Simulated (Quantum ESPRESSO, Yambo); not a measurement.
# Excitons of RbCl (Fm-3m) on ever denser meshes, part 2 of 3

Aim: follow the lowest exciton of RbCl (Fm-3m) as the mesh is refined.

Quantum ESPRESSO 7.5 and Yambo 5.3.0; PBE and many-body steps on it, plane waves. Known limits of the many-body steps: not at the basis limit; no spin-orbit coupling in some runs; bindings not settled in the k mesh.

So far. Step 4 (Screening and self-energy, 4×4×4 mesh, 169 bands …): The gap on the mesh goes from 5.00 eV to 7.80 eV, a correction of +2.80 eV. Step 5 (Empty states on the mesh, 4×4×4 mesh, 48 bands): On this mesh the gap is 4.958 eV.

### 7. Excitons

Light makes an electron and a hole together. The Bethe-Salpeter equation adds their screened attraction and their exchange, in a window of bands around the gap.

This step: Bethe-Salpeter equation on PBE with a scissors shift with spin-orbit coupling, plane waves, norm-conserving pseudopotentials.

File bse3.in:

```
optics
bss
bse
em1s
dipoles
rim_cut
RandQpts= 1000000
RandGvec= 1 RL
Chimod= "HARTREE"
BSKmod= "SEX"
BSEmod= "resonant"
BSSmod= "d"
BSENGexx= 20 Ry
BSENGBlk= 4 Ry
% BSEQptR
 1 | 1 |
%
% BSEBands
 11 | 18 |
%
% BEnRange
 0 | 10 | eV
%
% BDmRange
 0.1 | 0.1 | eV
%
BEnSteps= 101
% BLongDir
 1 | 0 | 0 |
%
% BndsRnXs
 3 | 48 |
%
NGsBlkXs= 4 Ry
% LongDrXs
 1 | 1 | 1 |
%
% KfnQP_E
 2.801 | 1.0 | 1.0 |
%
WRbsWF
FFTGvecs= 30 Ry
```

Run with:

```sh
OMP_NUM_THREADS=2 mpirun -n 4 yambo -F bse3.in -J bse3 -C bse3 > bse3.log
```

The program printed:

```text
 Yambo, version 5.3.0

 [02] CORE Variables Setup
 =========================

  [... cell, symmetries and grids as in the set-up ...]

  [02.05] Energies & Occupations
  ==============================

  [X] === General ===
  [X] Electronic Temperature                        :  0.000000  0.000000 [eV K]
  [X] Bosonic    Temperature                        :  0.000000  0.000000 [eV K]
  [X] Finite Temperature mode                       : no
  [X] El. density                                   :  0.22475E+24 [cm-3]
  [X] Fermi Level                                   :  1.106004 [eV]

  [X] === Gaps and Widths ===
  [X] Conduction Band Min                           :  4.958438 [eV]
  [X] Valence Band Max                              :  0.000000 [eV]
  [X] Filled Bands                                  :  16
  [X] Empty Bands                                   :   17   48
  [X] Direct Gap                                    :  4.958438 [eV]
  [X] Direct Gap localized at k                     :  1
  [X] Indirect Gap                                  :  4.958438 [eV]
  [X] Indirect Gap between kpts                     :  1  1
  [X] Last valence band width                       :  0.346788 [eV]
  [X] 1st conduction band width                     :  2.742181 [eV]

 [03] Transferred momenta grid and indexing
 ==========================================

 [BZ sampling] Q-grid is User defined and/or read from the database

 IBZ Q-points                                      :   8
 BZ  Q-points                                      :   64

 K/Q-points units:
 rlu = crystal or reduced units; cc = cartesian coordinates; iku = interal k-units

 Q [1]          [rlu]:  0.000000  0.000000  0.000000
 Q [2]          [rlu]: -0.83742E-17 -0.83742E-17  0.25000
 Q [3]          [rlu]:  0.16748E-16  0.16748E-16 -0.50000
 Q [4]          [rlu]:  0.99171E-17  0.25000      0.25000
 Q [5]          [rlu]:  0.17312E-16  0.25000      0.50000
 Q [6]          [rlu]:  0.16748E-16  0.25000     -0.25000
 Q [7]          [rlu]: -0.19834E-16 -0.50000     -0.50000
 Q [8]          [rlu]:  0.250000 -0.500000 -0.250000

  [03.01] X + BSE indexes
  =======================

   [03.01.01] Sigma indexes
   ========================

 [04] Coloumb potential Random Integration (RIM)
 ===============================================

  [04.01] RIM initialization
  ==========================

  * Diagonal components only detected *

  8 x (sBL volume)        :  0.064541 [a.u.]
  sBZ random points       :  1000000
  Points outside the sBZ  :   7987327
  RL volume               :  0.516325 [a.u.]
  Integrated volume       :  0.517144 [a.u.]

  [04.02] RIM integrals
  =====================

  Gamma point sphere radius             :  0.072760 [a.u.]
  Points outside the sphere             :   799513
  [Int_sBZ(q=0) 1/q^2]*(Vol_sBZ)^(-1/3) =:  7.764325
                                 should be <:  7.795600

  Summary of Coulomb integrals for non-metallic bands |Q|[au] RIM/Bare

  Q [1] 0.100000E-4 0.995988 * Q [2] 0.218838 1.066317
  Q [4] 0.252692 1.064767 * Q [6] 0.357360 1.027506
  Q [5] 0.419042 1.020475 * Q [3] 0.437675 1.018268
  Q [7] 0.505384 1.014976 * Q [8] 0.565036 1.011850

 [05] External/Internal QP corrections
 =====================================

 [QP_apply] Action to be applied: USER defined scissor

  [05.01]  QP corrections report
  ==============================

  [K+QP] === General ===
  [K+QP] Electronic Temperature                     :  0.000000  0.000000 [eV K]
  [K+QP] Bosonic    Temperature                     :  0.000000  0.000000 [eV K]
  [K+QP] Finite Temperature mode                    : no
  [K+QP] El. density                                :  0.22475E+24 [cm-3]
  [K+QP] Fermi Level                                :  0.000000 [eV]

  [K+QP] === Gaps and Widths ===
  [K+QP] Conduction Band Min                        :  7.759438 [eV]
  [K+QP] Valence Band Max                           :  0.000000 [eV]
  [K+QP] Filled Bands                               :  16
  [K+QP] Empty Bands                                :   17   48
  [K+QP] Direct Gap                                 :  7.759438 [eV]
  [K+QP] Direct Gap localized at k                  :  1
  [K+QP] Indirect Gap                               :  7.759438 [eV]
  [K+QP] Indirect Gap between kpts                  :  1  1
  [K+QP] Last valence band width                    :  0.346788 [eV]
  [K+QP] 1st conduction band width                  :  2.742181 [eV]

  [coarse-grid] Minimum Bare Gap        [ev]:  4.958438
  [coarse-grid] Minimum Gap Correction  [ev]:  2.801000

  Eqp @ K [1]
  -23.96007 -23.96007 -12.04338 -12.04338  -8.60843  -8.60843  -7.72939  -7.72939
   -7.72939     -7.72939    -0.134055    -0.134055    -0.792799E-8 -0.636171E-8 -0.227629E-8   0.00000
    7.75944   7.75944  10.73744  10.73744  10.73744  10.73744  10.75089  10.75089
   11.71390  11.71390  11.71390  11.71390  14.84649  14.84649  19.50843  19.50843
  Eqp @ K [2]
  -23.95207 -23.95207 -12.07564 -12.07564  -8.60409  -8.60409  -7.73553  -7.73552
  -7.725931 -7.725930 -0.534144 -0.534144 -0.249813 -0.249813 -0.179882 -0.179882
[...]
Eqp @ K [3]
[...]
Eqp @ K [4]
[...]
Eqp @ K [5]
[...]
[... 2 further k-points ...]
  Eqp @ K [8]
[...]
-7.779351 -7.779351 -0.498325 -0.498325 -0.284803 -0.284803 -0.266487 -0.266487
   10.42348  10.42348  10.42701  10.42701  12.09344  12.09344  12.12253  12.12253
   14.28604  14.28604  14.52773  14.52773  14.97618  14.97618  15.42206  15.42206

 [06] Dipoles
 ============

  [06.01] Setup: observables and procedures
  =========================================

  [WARNING] [x,Vnl] slows the Dipoles computation. To neglect it rename the ns.kb_pp file

  [WARNING] [r,Vnl^pseudo] included in position and velocity dipoles.

  [WARNING] In case H contains other non local terms, these are neglected

 [07] Static Dielectric Matrix
 =============================

 [WR./bse3//ndb.em1s]------------------------------------------------------------
  Brillouin Zone Q/K grids (IBZ/BZ)                :    8   64    8   64
  RL vectors                                       :  1411 [WF]
  Coulomb cutoff potential                         : none
  Electronic Temperature                           :  0.000000 [K]
  Bosonic    Temperature                           :  0.000000 [K]
  Static diel. fun.  energies                      : Perdew, Burke & Ernzerhof(X)+Perdew, Burke & Ernzerhof(C)
  wavefunctions                                    : Perdew, Burke & Ernzerhof(X)+Perdew, Burke & Ernzerhof(C)
  Global Gauge                                     : length
  X matrix size                                    :   65
  X band range                                     :    3   48
  X e/h energy range                               : -1.000000 -1.000000 [eV]
  X Time ordering                                  : T
  X Hxc Kernel                                     : HARTREE
  X Drude frequency                                :  0.000000  0.000000
  X poles                                          :  100.0000 [o/o]
  RL vectors in the sum                            :  1411
  [r,Vnl] included                                 : yes
  Field direction                                  :  0.577350E-5  0.577350E-5  0.577350E-5
  BZ energy Double Grid                            : no
  BZ energy DbGd points                            : 0
  BZ Q point size factor                           : -1.000000
  X Optical Averaged directions                    : none

 [08] Bethe Salpeter Equation driver
 ===================================

  [08.01] Bethe Salpeter Equation @q1
  ===================================

   [08.01.01] Transition pre-analysis @q1
   ======================================

   [08.01.02] Transition Groups build-up @q1
   =========================================

   [BSK] Transition groups (total):  16
   [BSK] Size (resonant):   768
   [BSK]         (total):   768
   [BSK] N. of matrices :  1

   [08.01.03] Loading Dipoles @q1
   ==============================

   [08.01.04] Independent Particles properties @q1
   ===============================================

   ==========================================================

   [BSE] Exchange components :   749
   [BSE] Correlation components :   65  283

    [08.01.05.01] Screened interaction header I/O
    =============================================

    [08.01.05.02] Main kernel loop
    ==============================

    [08.01.05.03] Wave-Function Phases
    ==================================

    [BSE] WF phases found       :  18.48958 [o/o]

   [08.01.06] BSE solver(s) @q1
   ============================

   [08.01.07] Diago Solver @q1
   ===========================

 [11] Game Over & Game summary
```

This step gave:

```yaml
transitions_in_the_window: 768
direct_gap_of_the_transition_levels: 7.759 eV
lowest_state: 6.585 eV
first_strong_exciton_over_a_fiftieth_of_the_strongest_listed: 6.610 eV
binding_of_the_lowest_state_below_the_direct_gap: 1.174 eV
coulomb_term_of_one_mesh_cell: 1.134 eV
```

The binding is 1.0 times the screened Coulomb term of one mesh cell (1.13 eV), so it is not shown settled.

The lowest state lies at 6.585 eV, 1.174 eV under the direct gap.

Lines within 3 meV are set at the lowest of them, and the highest group, which the list may cut short, is left out; lines within 3 meV are set at the lowest of them, and the highest group, which the list may cut short, is left out. Exciton lines, with heights relative to the strongest:

| position (eV) | lines merged | strength, relative |
| --- | --- | --- |
| 6.585 | 5 | 0.0 |
| 6.610 | 3 | 99 |
| 6.714 | 1 | 0.0 |
| 6.732 | 3 | 94 |
| 7.569 | 5 | 0.0 |
| 7.602 | 3 | 100 |

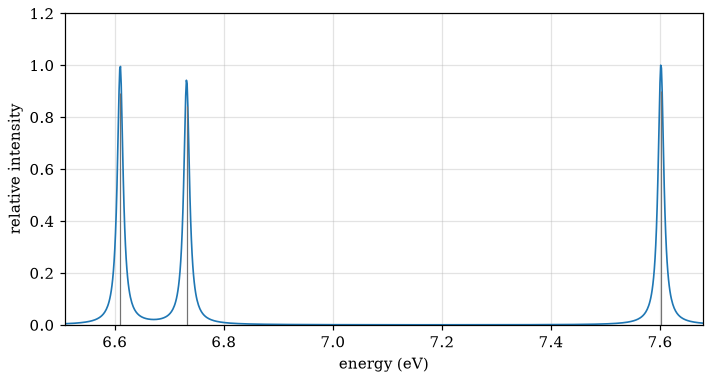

The exciton spectrum, broadened with Lorentzians of width 0.013 eV; bars mark the lines.

The ε₂ has structure finer than the step of the table below, so its rows give means over 1 eV, whole bins alone (the curve runs from 0 to 10 eV). Peaks (eV: height): BSE 6.7: 2.09, 7.7: 3.50, 8.9: 1.93; no electron-hole interaction 7.8: 0.517, 9.2: 3.50.

Field along x; broadening 0.1 eV; transition window only. Limits: finite bands, cutoff and mesh; exciton not shown settled in the k mesh. The ε₂ by photon energy; means over each step:

| photon energy (eV) | BSE | no electron-hole interaction |
| --- | --- | --- |
| 1 | 0.00259 | 0.00155 |
| 2 | 0.00362 | 0.00199 |
| 3 | 0.00546 | 0.00265 |
| 4 | 0.00931 | 0.00373 |
| 5 | 0.0205 | 0.00568 |
| 6 | 0.167 | 0.0100 |
| 7 | 0.907 | 0.0321 |
| 8 | 1.41 | 0.219 |
| 9 | 0.858 | 1.22 |

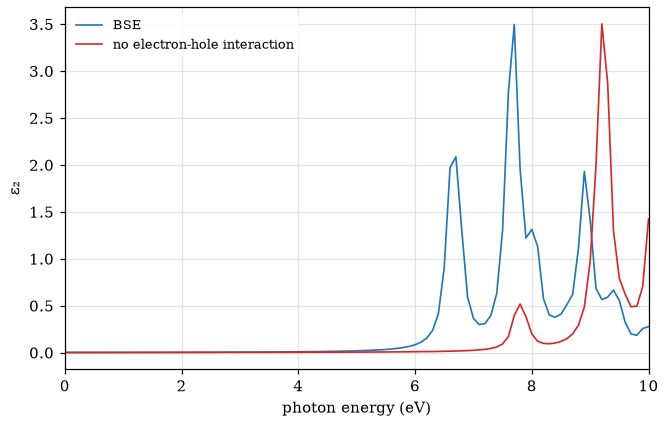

ε₂ against photon energy.

### 8. Empty states on the mesh, 6×6×6 mesh, 48 bands

This step: Quantum ESPRESSO 7.5; DFT, PBE with spin-orbit coupling, plane waves, norm-conserving pseudopotentials.

File pw.in:

```
&control
  calculation = 'nscf'
  prefix = 'x'
  outdir = 'o'
  pseudo_dir = 'pseudo'
/
&system
  ibrav = 0
  nat = 2
  ntyp = 2
  ecutwfc = 50.0
  nbnd = 48
  force_symmorphic = .true.
  noncolin = .true.
  lspinorb = .true.
/
&electrons
  conv_thr = 1e-9
  electron_maxstep = 80
  diago_full_acc = .true.
  diago_thr_init = 5e-6
/
ATOMIC_SPECIES
  Rb 85.468 Rb.upf
  Cl 35.45 Cl.upf
CELL_PARAMETERS angstrom
  0.0000000000 3.2895000000 3.2895000000
  3.2895000000 0.0000000000 3.2895000000
  3.2895000000 3.2895000000 -0.0000000000
ATOMIC_POSITIONS crystal
  Rb 0.0000000000 0.0000000000 0.0000000000
  Cl 0.5000000000 0.5000000000 0.5000000000
K_POINTS automatic
  6 6 6 0 0 0
```

Run with:

```sh
OMP_NUM_THREADS=1 mpirun -n 8 pw.x -nk 4 -in pw.in > pw.out
```

The program printed:

```text
[banner, memory and clock lines left out]
Program PWSCF v.7.5 starts

     Atomic positions and unit cell read from directory:
     o/x.save/

     Message from routine setup:
     using ibrav=0 with symmetry is DISCOURAGED, use correct ibrav instead

     bravais-lattice index     =            0
     lattice parameter (alat)  =       8.7911  a.u.
     unit-cell volume          =     480.4147 (a.u.)^3
     number of atoms/cell      =            2
     number of atomic types    =            2
     number of electrons       =        16.00
[...]
6.0644   6.0644   9.0424   9.0424   9.0424   9.0424   9.0559   9.0559
[...]
k = 0.1179 0.1179-0.1179 (  2836 PWs)   bands (ev):

[...]
k = 0.2357 0.2357-0.2357 (  2872 PWs)   bands (ev):

[...]
14.6651  14.6651  16.2036  16.2036  16.3166  16.3166  16.3519  16.3519
    17.2164  17.2164  20.9071  20.9071  21.3109  21.3109  21.3337  21.3337

          k =-0.3536-0.3536 0.3536 (  2884 PWs)   bands (ev):

     [... further k-points ...]

     highest occupied, lowest unoccupied level (ev):     1.1060    6.0644

     XML data file, pseudopotentials, collected wavefunctions
```

Wall time 8.5 s (8 MPI ranks); peak memory 0.53 GiB; 66 s of CPU time.

This step gave:

- gap: 4.958 eV
- k of the valence top: 0, 0, 0
- k of the conduction bottom: 0, 0, 0
- least direct gap: 4.958 eV
- k points computed: 16
- lowest point of the top converged band, above the valence top: 18.93 eV

On this mesh the gap is 4.958 eV.

### 9. Conversion and set-up

This step: Yambo 5.3.0; conversion and set-up on PBE with spin-orbit coupling, plane waves, norm-conserving pseudopotentials.

Run with:

```sh
(cd o/x.save; p2y > p2y.log; mv SAVE ../..); yambo > setup.log
```

The program printed:

```text
 Yambo, version 5.3.0

 [02] CORE Variables Setup
 =========================

  [02.01] Unit cells
  ==================

  Cell kind             :  FCC
  Atoms in the cell     :  Rb  Cl
  number of Rb atoms    :  1
  number of Cl atoms    :  1

  List of atomic masses
  Mass of Rb    :  85.46800
  Mass of Cl    :  35.45000

  List of atomic coordinates    : [cc]
  Rb1       :  0.000000  0.000000  0.000000  order 1
  Cl1       :  6.216254  6.216254  6.216254  order 2

  Alat factors          :  6.216254  6.216254  6.216254 [a.u.]
  Direct lattice volume :  480.4147 [a.u.]
[...]
Q [ 1]         [rlu]:  0.000000  0.000000  0.000000
 Q [ 2]         [rlu]: -0.12525E-17 -0.12525E-17  0.16667
 Q [ 3]         [rlu]: -0.25050E-17 -0.25050E-17  0.33333
[...]
Q [ 8]         [rlu]:  0.16748E-16  0.16667     -0.33333
 Q [ 9]         [rlu]:  0.25050E-17  0.16667     -0.16667
 Q [10]         [rlu]:  0.13223E-16  0.33333      0.33333
     [... 4 further rows ...]
 Q [15]         [rlu]:  0.166667  0.333333 -0.333333
 Q [16]         [rlu]:  0.166667 -0.500000 -0.333333

  [03.01] X indexes
  =================

   [03.01.01] Sigma indexes
   ========================

 [06] Game Over & Game summary
```

### 10. k mesh (6×6×6)

This step: Bethe-Salpeter equation on PBE with a scissors shift with spin-orbit coupling, plane waves, norm-conserving pseudopotentials.

bse5.in, as its differences from bse3.in of step 7:

```diff
@@ -18,3 +18,3 @@
 % BSEBands
- 11 | 18 |
+ 13 | 18 |
 %
```

Run with:

```sh
OMP_NUM_THREADS=2 mpirun -n 4 yambo -F bse5.in -J bse5 -C bse5 > bse5.log
```

The program printed:

```text
 Yambo, version 5.3.0

 [02] CORE Variables Setup
 =========================

  [... cell, symmetries and grids as in the set-up ...]

  [02.05] Energies & Occupations
  ==============================

  [X] === General ===
  [X] Electronic Temperature                        :  0.000000  0.000000 [eV K]
  [X] Bosonic    Temperature                        :  0.000000  0.000000 [eV K]
  [X] Finite Temperature mode                       : no
  [X] El. density                                   :  0.22475E+24 [cm-3]
  [X] Fermi Level                                   :  1.106004 [eV]

  [X] === Gaps and Widths ===
  [X] Conduction Band Min                           :  4.958438 [eV]
  [X] Valence Band Max                              :  0.000000 [eV]
  [X] Filled Bands                                  :  16
  [X] Empty Bands                                   :   17   48
  [X] Direct Gap                                    :  4.958438 [eV]
  [X] Direct Gap localized at k                     :  1
  [X] Indirect Gap                                  :  4.958438 [eV]
  [X] Indirect Gap between kpts                     :  1  1
  [X] Last valence band width                       :  0.346788 [eV]
  [X] 1st conduction band width                     :  2.742181 [eV]

 [03] Transferred momenta grid and indexing
 ==========================================

 [BZ sampling] Q-grid is User defined and/or read from the database

 IBZ Q-points                                      :  16
 BZ  Q-points                                      :  216

 K/Q-points units:
 rlu = crystal or reduced units; cc = cartesian coordinates; iku = interal k-units

 Q [ 1]         [rlu]:  0.000000  0.000000  0.000000
 Q [ 2]         [rlu]: -0.12525E-17 -0.12525E-17  0.16667
[...]
X matrix size                                    :   65
  X band range                                     :    3   48
  X e/h energy range                               : -1.000000 -1.000000 [eV]
  X Time ordering                                  : T
  X Hxc Kernel                                     : HARTREE
  X Drude frequency                                :  0.000000  0.000000
  X poles                                          :  100.0000 [o/o]
  RL vectors in the sum                            :  1411
  [r,Vnl] included                                 : yes
  Field direction                                  :  0.577350E-5  0.577350E-5  0.577350E-5
  BZ energy Double Grid                            : no
  BZ energy DbGd points                            : 0
  BZ Q point size factor                           : -1.000000
  X Optical Averaged directions                    : none

 [08] Bethe Salpeter Equation driver
 ===================================

  [08.01] Bethe Salpeter Equation @q1
  ===================================

   [08.01.01] Transition pre-analysis @q1
   ======================================

   [08.01.02] Transition Groups build-up @q1
   =========================================

   [BSK] Transition groups (total):   32
   [BSK] Size (resonant):  1728
   [BSK]         (total):  1728
   [BSK] N. of matrices :  1

   [08.01.03] Loading Dipoles @q1
   ==============================

   [08.01.04] Independent Particles properties @q1
   ===============================================

   ==========================================================

   [BSE] Exchange components :   749
   [BSE] Correlation components :    65   385

    [08.01.05.01] Screened interaction header I/O
    =============================================

    [08.01.05.02] Main kernel loop
    ==============================

    [08.01.05.03] Wave-Function Phases
    ==================================

    [BSE] WF phases found       :  29.99132 [o/o]

   [08.01.06] BSE solver(s) @q1
   ============================

   [08.01.07] Diago Solver @q1
   ===========================

 [11] Game Over & Game summary
```

This step gave:

```yaml
transitions_in_the_window: 1728
direct_gap_of_the_transition_levels: 7.759 eV
lowest_state: 6.877 eV
first_strong_exciton_over_a_fiftieth_of_the_strongest_listed: 6.900 eV
binding_of_the_lowest_state_below_the_direct_gap: 0.8823 eV
coulomb_term_of_one_mesh_cell: 0.7566 eV
```

The binding is 1.2 times the screened Coulomb term of one mesh cell (0.76 eV), so it is not shown settled.

The lowest state lies at 6.877 eV, 0.882 eV under the direct gap.

The window of bands is narrower than in the first exciton run, so this row is not like for like with it.

(Part 2 of 3 ends here.)

[Paths, hosts, dates, memory and timing lines, banners, echoed tables and standing remarks are left out of the program output.]

[Logs are printed without paths, hosts, clocks, repeated set-up lines and the standing remarks that a program may print on its own settings, such as how far it seeks lower states.]

[Runs of the session that timed out or met a known fault of the program may be left out.]

[Hosts, paths, dates, database ids (printed as entryN), source tags and the programs' standing remarks are cut or masked in the printed files.]
